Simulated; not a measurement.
## Y (P6_3/mmc): phonon-mediated transition temperature

Wanted: λ, ω_log and Tc of Y (P6_3/mmc). The cell shown first is a relaxed one, from steps not shown here.

Calculated with an electronic-structure code; DFT PBE, scalar-relativistic, plane waves, PseudoDojo norm-conserving pseudopotentials, in the first sound run; inputs show where later runs differ.

## Step 1: The cell after earlier relaxation steps

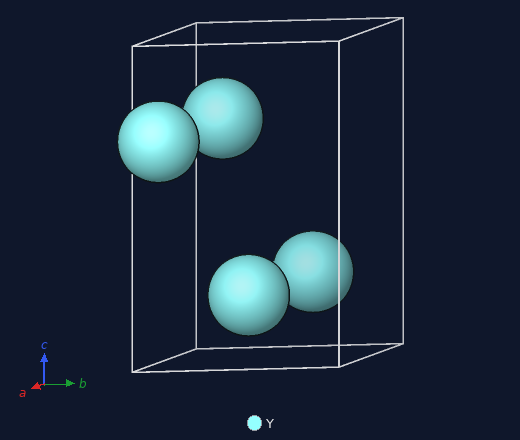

The cell as given, slightly off an axis (yttrium light teal). 2×1×1 cells are drawn.

Structure file:

```cif
data_structure
_symmetry_space_group_name_H-M 'P 1'
_symmetry_Int_Tables_number 1
_cell_length_a 3.6585
_cell_length_b 3.6585
_cell_length_c 5.6694
_cell_angle_alpha 90.000
_cell_angle_beta 90.000
_cell_angle_gamma 120.000
_cell_volume 65.72
loop_
_atom_site_label
_atom_site_type_symbol
_atom_site_fract_x
_atom_site_fract_y
_atom_site_fract_z
_atom_site_occupancy
Y1 Y 0.33333 0.66667 0.25000 1
Y2 Y 0.66667 0.33333 0.75000 1
```

## Step 2: Coupling and resistivity: PseudoDojo files

The run that gives the couplings also evaluates McMillan's and Allen and Dynes's formulas and, where asked, the Eliashberg equations, over a range of μ*.

Input file input.yaml:

```yaml
crystal:
  lattice:
    - [3.6585422897, 0.0, 0.0]
    - [-1.8292711449, 3.1683905637, 0.0]
    - [0.0, 0.0, 5.6693969149]
  atoms:
    - { symbol: "Y", position: [0.3333333333, 0.6666666667, 0.25] }
    - { symbol: "Y", position: [0.6666666667, 0.3333333333, 0.75] }
kpoints:
  mp_grid: { grid: [15, 15, 10] }
hamiltonian:
  xc: pbe
  pseudopotentials: { kind: nc, accuracy: standard }
scf:
  occupations: { method: methfessel_paxton, width: 0.2 }
output:
  eigenvalues: true
phonons:
  method: dfpt
  qmesh: [3, 3, 2]
  temperatures: { t_max: 1000, t_step: 50 }
  qpath:
    path:
      - [[0.0, 0.0, 0.0], [0.5, 0.0, 0.0], [0.33333333, 0.33333333, 0.0], [0.0, 0.0, 0.0], [0.0, 0.0, 0.5], [0.5, 0.0, 0.5], [0.33333333, 0.33333333, 0.5], [0.0, 0.0, 0.5]]
      - [[0.5, 0.0, 0.5], [0.5, 0.0, 0.0]]
    npoints: 6
  electrical_resistivity:
    mesh: [24, 24, 12]
    temperatures: [20.0, 50.0, 80.0, 100.0, 150.0, 200.0, 273.0, 300.0, 400.0, 500.0, 600.0, 800.0]
  superconductivity: { mesh: [24, 24, 12], eliashberg_equations: false }
```

Run with:

```console
> dft run input.yaml --threads 16 --pin off --max-ram 92160MiB --backend cuda --events-out ev --progress --plain --runs-dir out --max-vram 78GiB
```

Numbers of over 12 decimals in the logs are rounded to 6 here.

The program printed:

```text
Engine: dft, aarch64-unknown-linux-gnu
Pseudopotentials: kind: nc
Pseudopotential: Y, nc, valence charge 11, recommended cutoff 979.609905 eV (normal), Y.nc.paw (PseudoDojo's, or run here from an input of PseudoDojo's; its table is named by hamiltonian.pseudopotentials.accuracy)
Functional definition: PBE
  parameter kappa = 0.804
  parameter beta = 0.066725
  exchange = pbe_x(kappa = kappa, mu = beta*pi^2/3)
  correlation = pbe_c(beta = beta)
[...]
Crystal: 2 atoms, lattice volume = 65.718 Å³
Basis set: ecut = 979.609905 eV, 4601 PW (Γ), exchange–correlation on 80×80×120 points (8 copies of the dense FFT grid, shifted against one another)
Bands: 15, of which v1, the nominal top of the filled ones, is band 11 counted from 1 (10 counted from 0)
Symmetry: 24 space group operations
k-points: 162 of 2250
Non-local potential: Y, projectors of the file, l = 0: 2, l = 1: 2, l = 2: 2
Initial density: superposition of atomic densities (chi_scale 0.1, normalization cell)
Initial wavefunctions: pseudopotential atomic-orbital guess
[...]
Functional: x = pbe(κ = 0.804, μ = 0.219515), c = pbe(β = 0.066725)
SCF iter   1: F=—  HF=-2220.397023 eV  |F-HF|=—  |Δ(HF+E_count)|=         —  Δρ=1.30e-2  dr2=1.79e-1  ethr=3.10e-3  ⟨swp⟩=4.7  Hψ=11336  notcnv=0
preconditioner: auto → Kerker (q_TF=auto, 2.273 Å⁻¹)  [metal: Δε(μ)=0.002 eV  Ē_g=2.593 eV  σ=0.200 eV  W_gap=0.01  n_scr=22 (ndim 8)  ℏωp=11.2 eV  f_vac=0.000  D(μ)=4.00/eV (n_scr^D=34)]
SCF iter   2: F=—  HF=-2220.370681 eV  |F-HF|=—  |Δ(HF+E_count)|=   2.63e-2  S|Δr|=    0.00e0  Δρ=8.56e-3  dr2=7.65e-2  ethr=8.15e-4  ⟨swp⟩=1.0  Hψ=3732  notcnv=0
[...]
SCF iter   9: F=-2220.354557 eV  HF=-2220.354557 eV  |F-HF|=0.00e0  |Δ(HF+E_count)|=  5.00e-12  S|Δr|=    0.00e0  Δρ=2.72e-8  dr2=3.07e-13  ethr=1.00e-12  ⟨swp⟩=8.3  Hψ=17843  notcnv=0
SCF 1 converged in 9 iterations: F = -2220.354557 eV  dr2 = 3.07e-13
[...]
NSCF: frozen V_eff on 162 k-points, pencils in batches of 32, up to order 60
[...]
NSCF: frozen V_eff on 162 k-points
[...]
DFPT response loops at q = (0, 0, 0) (fractional): preconditioner auto → Kerker (q_TF=auto, 2.273 Å⁻¹) (partly filled bands, converged f_vac=0.000); β = 1.00, the filter's whole step (`scf.mixing.beta` (0.50) is not read by the response loops under this deck's `scf.mixing.preconditioner`; to damp them name `kerker` or `kerker_dos`, under which they read `scf.mixing.beta`, and type it under 1.00, their step now; both keys bind the ground state too); Anderson in place of MSR1; while a model of the screening serves, it and β = 1 on shorter waves in the place of filter and β
[...]
NSCF: frozen V_eff on 162 k-points
[...]
DFPT response loops at q = (0, 0, -0.5) (fractional): mixed as the last ones told, above
[...]
DFPT response loops at q = (0, 0.333333, 0) (fractional): mixed as the last ones told, above
[...]
DFPT response loops at q = (0, 0.333333, -0.5) (fractional): mixed as the last ones told, above
[...]
DFPT response loops at q = (0.333333, 0.333333, 0) (fractional): mixed as the last ones told, above
[...]
DFPT response loops at q = (0.333333, 0.333333, -0.5) (fractional): mixed as the last ones told, above
[...]
SCF iter   1: F=—  HF=-2220.397023 eV  |F-HF|=—  |Δ(HF+E_count)|=         —  Δρ=1.30e-2  dr2=1.79e-1  ethr=3.10e-3  ⟨swp⟩=4.7  Hψ=11336  notcnv=0
SCF iter   2: F=—  HF=-2220.370681 eV  |F-HF|=—  |Δ(HF+E_count)|=   2.63e-2  S|Δr|=    0.00e0  Δρ=8.56e-3  dr2=7.65e-2  ethr=8.15e-4  ⟨swp⟩=1.0  Hψ=3732  notcnv=0
SCF iter   3: F=—  HF=-2220.354637 eV  |F-HF|=—  |Δ(HF+E_count)|=   1.60e-2  S|Δr|=    0.00e0  Δρ=1.19e-3  dr2=6.83e-4  ethr=3.48e-4  ⟨swp⟩=2.7  Hψ=4003  notcnv=0
SCF iter   4: F=—  HF=-2220.354634 eV  |F-HF|=—  |Δ(HF+E_count)|=   3.39e-6  S|Δr|=    0.00e0  Δρ=1.47e-4  dr2=1.19e-5  ethr=3.10e-6  ⟨swp⟩=2.1  Hψ=3678  notcnv=0
SCF iter   5: F=—  HF=-2220.354708 eV  |F-HF|=—  |Δ(HF+E_count)|=   7.42e-5  S|Δr|=    0.00e0  Δρ=3.46e-5  dr2=7.67e-7  ethr=5.39e-8  ⟨swp⟩=2.9  Hψ=4349  notcnv=0
[...]
SCF iter   7: F=—  HF=-2220.354557 eV  |F-HF|=—  |Δ(HF+E_count)|=   8.21e-9  S|Δr|=    0.00e0  Δρ=1.01e-6  dr2=3.78e-10  ethr=9.36e-11  ⟨swp⟩=2.3  Hψ=4126  notcnv=0
[...]
SCF 2 converged in 9 iterations: F = -2220.354557 eV  dr2 = 3.13e-13
[...]
SCF converged after 9 iterations
[...]
Hall coefficient in a weak field at 50 K (a third of the trace): -1.480e-10 m³/C (as a tensor it moves by 13.9 % between the two finest meshes); by each state's relaxation time: -1.376e-10 m³/C; by a constant relaxation time: -8.348e-11 m³/C
  mean free path at 80 K (of a tensor a third of its trace): 11.9 nm by what each carries, 10.6 by the Fermi surface alone
  Hall coefficient in a weak field at 80 K (a third of the trace): -1.230e-10 m³/C (as a tensor it moves by 16.3 % between the two finest meshes); by each state's relaxation time: -1.118e-10 m³/C; by a constant relaxation time: -8.279e-11 m³/C
  mean free path at 100 K (of a tensor a third of its trace): 8.45 nm by what each carries, 7.62 by the Fermi surface alone
  Hall coefficient in a weak field at 100 K (a third of the trace): -1.154e-10 m³/C (as a tensor it moves by 17.3 % between the two finest meshes); by each state's relaxation time: -1.050e-10 m³/C; by a constant relaxation time: -8.243e-11 m³/C
  mean free path at 150 K (of a tensor a third of its trace): 5.05 nm by what each carries, 4.59 by the Fermi surface alone
  Hall coefficient in a weak field at 150 K (a third of the trace): -1.079e-10 m³/C (as a tensor it moves by 18.8 % between the two finest meshes); by each state's relaxation time: -9.866e-11 m³/C; by a constant relaxation time: -8.155e-11 m³/C
  mean free path at 200 K (of a tensor a third of its trace): 3.65 nm by what each carries, 3.32 by the Fermi surface alone
  Hall coefficient in a weak field at 200 K (a third of the trace): -1.054e-10 m³/C (as a tensor it moves by 19.2 % between the two finest meshes); by each state's relaxation time: -9.663e-11 m³/C; by a constant relaxation time: -8.064e-11 m³/C
  mean free path at 273 K (of a tensor a third of its trace): 2.62 nm by what each carries, 2.38 by the Fermi surface alone
  Hall coefficient in a weak field at 273 K (a third of the trace): -1.039e-10 m³/C (as a tensor it moves by 19.2 % between the two finest meshes); by each state's relaxation time: -9.570e-11 m³/C; by a constant relaxation time: -7.917e-11 m³/C
  mean free path at 300 K (of a tensor a third of its trace): 2.37 nm by what each carries, 2.15 by the Fermi surface alone
  Hall coefficient in a weak field at 300 K (a third of the trace): -1.036e-10 m³/C (as a tensor it moves by 19.1 % between the two finest meshes); by each state's relaxation time: -9.562e-11 m³/C; by a constant relaxation time: -7.855e-11 m³/C
  mean free path at 400 K (of a tensor a third of its trace): 1.76 nm by what each carries, 1.59 by the Fermi surface alone
  Hall coefficient in a weak field at 400 K (a third of the trace): -1.032e-10 m³/C (as a tensor it moves by 18.4 % between the two finest meshes); by each state's relaxation time: -9.578e-11 m³/C; by a constant relaxation time: -7.594e-11 m³/C
  mean free path at 500 K (of a tensor a third of its trace): 1.40 nm by what each carries, 1.25 by the Fermi surface alone
  Hall coefficient in a weak field at 500 K (a third of the trace): -1.028e-10 m³/C (as a tensor it moves by 17.5 % between the two finest meshes); by each state's relaxation time: -9.586e-11 m³/C; by a constant relaxation time: -7.283e-11 m³/C
  mean free path at 600 K (of a tensor a third of its trace): 1.17 nm by what each carries, 1.04 by the Fermi surface alone
  Hall coefficient in a weak field at 600 K (a third of the trace): -1.019e-10 m³/C (as a tensor it moves by 16.5 % between the two finest meshes); by each state's relaxation time: -9.542e-11 m³/C; by a constant relaxation time: -6.942e-11 m³/C
  mean free path at 800 K (of a tensor a third of its trace): 0.885 nm by what each carries, 0.767 by the Fermi surface alone
  Hall coefficient in a weak field at 800 K (a third of the trace): -9.807e-11 m³/C (as a tensor it moves by 14.8 % between the two finest meshes); by each state's relaxation time: -9.177e-11 m³/C; by a constant relaxation time: -6.231e-11 m³/C
  the resistivity times a path that all electrons share, by the Fermi surface of the deck's mesh alone (a third of the trace): 1.233e-15 Ω·m²
  not converged in the mesh (λ; λ_tr; the resistivity at 20 K by 22.44 %; the resistivity at 50 K by 15.80 %; the resistivity at 80 K by 14.87 %; the resistivity at 100 K by 14.54 %; the resistivity at 150 K by 13.70 %; the resistivity at 200 K by 12.80 %; the resistivity at 273 K by 11.49 %; the resistivity at 300 K by 11.01 %; the resistivity at 400 K by 9.34 %; the resistivity at 500 K by 7.84 %; the resistivity a [...]
  vibrations of 18 cells: unjudged by the run; compare a larger repeat
  the changes of the potential over all sites missed a rigid shift's by 0.00 % (the site terms' by 0.00 %)
  at the force constants' own smearing the fine mesh and the k-points of their solves give squared frequencies that differ by 1.0 % of the larger at the most, at (0.3333, 0.3333, 0)
--- Superconductivity: potentials and phonons of a 3×3×2 supercell ---
  pairing by harmonic phonons, in the closed forms alone; spin fluctuations are left out, and so is spin–orbit coupling
           mesh         λ    ħω_log (meV)  μ* declared at (meV)
       24×24×12    0.5799          11.280               12.170
        12×12×6    0.5676          11.228               12.120
          6×6×3    0.5365          11.211               12.044
  λ by the species' shares of the modes' patterns: Y 0.5799
  transition temperature on the deck's mesh (K), isotropic and anisotropic, restricted to the Fermi surface (FSR) and over the full bandwidth (FBW), and the last with the density of states resolved in a narrower window:
        μ*   McMillan   Allen–Dynes      iso. FSR      iso. FBW    aniso. FSR    aniso. FBW  narrow window
      0.08      3.335         3.428             -             -             -             -              -
      0.10      2.694         2.762             -             -             -             -              -
      0.12      2.116         2.165             -             -             -             -              -
      0.13      1.852         1.894             -             -             -             -              -
      0.14      1.607         1.641             -             -             -             -              -
      0.16      1.171         1.194             -             -             -             -              -
      0.20      0.526         0.535             -             -             -             -              -
  not judged without the Eliashberg equations: between neighbouring meshes, the two finest first, λ moves by 2.11 % and 5.49 %
  vibrations of 18 cells: unjudged by the run; compare a larger repeat
  the changes of the potential over all sites missed a rigid shift's by 0.00 % (the site terms' by 0.00 %)
  at the force constants' own smearing the fine mesh and the k-points of their solves give squared frequencies that differ by 1.0 % of the larger at the most, at (0.3333, 0.3333, 0)
```

The job ended after 72 s (1 × NVIDIA GB200 with 16 threads of Arm Neoverse V2, shared host; peak memory 4.9 GiB).

Numbers from this step:

- volume per atom: 32.86 Å³/atom
- metallic on mesh: yes
- gap on the k-mesh: 0 eV
- zero-point energy: 0.03819 eV/cell
- share of imaginary modes in the plain interpolation between solved wavevectors: 0
- highest frequency, solved or plainly interpolated: 151.6 cm⁻¹
- Debye temperature (second moment): 197 K
- resistivity at 300 K: 56.81 μΩ cm, mean of the axes
- coupling constant λ: 0.5799
- density of states at the Fermi level: 1.892 states/eV a spin and cell
- log mean phonon energy ħω_log: 11.28 meV
- transport coupling constant λ_tr: 0.6506, 0.6506, 0.6612 (xx, yy, zz)
- Drude plasma energy: 3.273, 3.273, 4.998 eV (xx, yy, zz)
- resistivity times mean free path: 15.32, 15.32, 6.354 × 10⁻¹⁶ Ω m² (xx, yy, zz)
- second-moment phonon energy ħω₂: 12.17 meV
- coupling λ by branch: 0.145, 0.12, 0.0965, 0.0851, 0.0763, 0.0578 (branches by rank of frequency)

Transition temperatures:

```
  μ*  McMillan Tc (K)  Allen–Dynes Tc (K)
0.08             3.33                3.43
 0.1             2.69                2.76
0.12             2.12                2.17
0.13             1.85                1.89
0.14             1.61                1.64
0.16             1.17                1.19
 0.2            0.526               0.535
```

## Step 3: Electron–phonon run: finite displacements

Finite displacements in a supercell are the other road to force constants and couplings; here with the base functional.

This step: DFT PBE, scalar-relativistic, plane waves, PAW; PAW set soft_1.

Edit input.yaml of step 2 so:

```diff
@@ -2,5 +2,5 @@
   lattice:
-    - [3.6585422897, 0.0, 0.0]
-    - [-1.8292711449, 3.1683905637, 0.0]
-    - [0.0, 0.0, 5.6693969149]
+    - [3.6582882501, 0.0, 0.0]
+    - [-1.829144125, 3.168170559, 0.0]
+    - [0.0, 0.0, 5.6683703876]
   atoms:
@@ -12,3 +12,3 @@
   xc: pbe
-  pseudopotentials: { kind: nc, accuracy: standard }
+  pseudopotentials: { kind: paw, paw: { folder: soft_1 } }
 scf:
@@ -18,4 +18,4 @@
 phonons:
-  method: dfpt
-  qmesh: [3, 3, 2]
+  method: fd
+  supercell: [3, 3, 2]
   temperatures: { t_max: 1000, t_step: 50 }
```

The program printed:

```text
[...]
Crystal: 36 atoms, lattice volume = 1182.544 Å³
Basis set: ecut = 420 eV, 23137 PW (Γ), exchange–correlation on 150×150×160 points (8 copies of the dense FFT grid, shifted against one another)
Bands: 270, of which v1, the nominal top of the filled ones, is band 198 counted from 1 (197 counted from 0)
Symmetry: 432 space group operations
k-points: 15 of 125
[...]
SCF iter   1: F=—  HF=-138552.881713 eV  |F-HF|=—  |Δ(HF+E_count)|=         —  Δρ=4.13e-8  dr2=1.79e-11  ethr=1.00e-12  ⟨swp⟩=3.0  Hψ=10178  notcnv=0
[...]
SCF iter   2: F=-138552.881713 eV  HF=-138552.881713 eV  |F-HF|=5.82e-11  |Δ(HF+E_count)|=  2.91e-11  S|Δr|=    0.00e0  Δρ=2.58e-8  dr2=7.52e-12  ethr=1.00e-12  ⟨swp⟩=3.5  Hψ=7678  notcnv=0
SCF 1 converged in 2 iterations: F = -138552.881713 eV  dr2 = 7.52e-12
[...]
concurrent solve slots: 13 of 16 are kept, ahead of what memory takes: no pass of the eigensolver takes more rounds on 13
[...]
Symmetry: 2 space group operations
k-points: 39 of 125 (time reversal used)
[...]
iter 1 solved again at ethr=2.05e-8 eV; its pass at ethr=3.10e-3 eV (dr2=8.11e-5 eV) is discarded
[...]
SCF iter   2: F=—  HF=-138552.882228 eV  |F-HF|=—  |Δ(HF+E_count)|=   6.42e-5  S|Δr|=    0.00e0  Δρ=1.15e-5  dr2=7.17e-6  ethr=2.05e-8  ⟨swp⟩=1.2  Hψ=9386  notcnv=0  defer=40
[...]
SCF iter   9: F=-138552.881702 eV  HF=-138552.881702 eV  |F-HF|=0.00e0  |Δ(HF+E_count)|=  2.91e-11  S|Δr|=    0.00e0  Δρ=3.48e-9  dr2=7.51e-13  ethr=1.00e-12  ⟨swp⟩=5.0  Hψ=30215  notcnv=0
SCF 2 converged in 9 iterations: F = -138552.881702 eV  dr2 = 7.51e-13
[...]
SCF iter   9: F=-138552.881701 eV  HF=-138552.881701 eV  |F-HF|=0.00e0  |Δ(HF+E_count)|=    0.00e0  S|Δr|=    0.00e0  Δρ=3.76e-9  dr2=4.57e-13  ethr=1.00e-12  ⟨swp⟩=4.2  Hψ=13640  notcnv=0
SCF 3 converged in 9 iterations: F = -138552.881701 eV  dr2 = 4.57e-13
[...]
Crystal: 2 atoms, lattice volume = 65.697 Å³
Basis set: ecut = 420 eV, 1267 PW (Γ), exchange–correlation on 50×50×80 points (8 copies of the dense FFT grid, shifted against one another)
Bands: 15, of which v1, the nominal top of the filled ones, is band 11 counted from 1 (10 counted from 0)
[...]
SCF iter   1: F=—  HF=-7697.430600 eV  |F-HF|=—  |Δ(HF+E_count)|=         —  Δρ=1.38e-2  dr2=1.91e-1  ethr=3.10e-3  ⟨swp⟩=4.7  Hψ=10189  notcnv=0
[...]
SCF 4 converged in 8 iterations: F = -7697.382317 eV  dr2 = 3.11e-11
[...]
SCF converged after 2 iterations
[...]
vibrations of 18 cells: unjudged by the run; compare a larger repeat
[...]
--- Superconductivity: potentials and phonons of a 3×3×2 supercell ---
[...]
mesh         λ    ħω_log (meV)  μ* declared at (meV)
       24×24×12    0.5829          11.269               12.159
        12×12×6    0.5708          11.217               12.109
          6×6×3    0.5391          11.199               12.032
  λ by the species' shares of the modes' patterns: Y 0.5829
[...]
0.08      3.380         3.475             -             -             -             -              -
      0.10      2.735         2.805             -             -             -             -              -
      0.12      2.153         2.204             -             -             -             -              -
      0.13      1.888         1.930             -             -             -             -              -
      0.14      1.640         1.676             -             -             -             -              -
      0.16      1.199         1.223             -             -             -             -              -
      0.20      0.544         0.553             -             -             -             -              -
[...]
vibrations of 18 cells: unjudged by the run; compare a larger repeat
[...]
```

Wall time 62 s (1 × NVIDIA GB200 with 16 threads); peak memory 4.6 GiB; 11 min of CPU time.

This step gave:

| Item | Value |
| --- | --- |
| volume per atom | 32.85 Å³/atom |
| zero-point energy | 0.03815 eV/cell |
| highest frequency, solved or plainly interpolated | 151.5 cm⁻¹ |
| resistivity at 300 K | 57 μΩ cm, mean of the axes |
| coupling constant λ | 0.5829 |
| log mean phonon energy ħω_log | 11.27 meV |
| transport coupling constant λ_tr | 0.6539, 0.6539, 0.6646 (xx, yy, zz) |
| Drude plasma energy | 3.277, 3.277, 5 eV (xx, yy, zz) |
| resistivity times mean free path | 15.29, 15.29, 6.354 × 10⁻¹⁶ Ω m² (xx, yy, zz) |
| second-moment phonon energy ħω₂ | 12.16 meV |
| coupling λ by branch | 0.145, 0.12, 0.0972, 0.0854, 0.0765, 0.058 (branches by rank of frequency) |

Transition temperatures:

```
  μ*  McMillan Tc (K)  Allen–Dynes Tc (K)
0.08             3.38                3.47
 0.1             2.73                2.81
0.12             2.15                 2.2
0.13             1.89                1.93
0.14             1.64                1.68
0.16              1.2                1.22
 0.2            0.544               0.553
```

[end of part 1 of 2]

[Logs are printed without paths, hosts, clocks, repeated set-up lines and the standing remarks that a program may print on its own settings, such as how far it seeks lower states.]

[Hosts, paths, dates, database ids (printed as entryN), source tags and the programs' standing remarks are cut or masked in the printed files.]
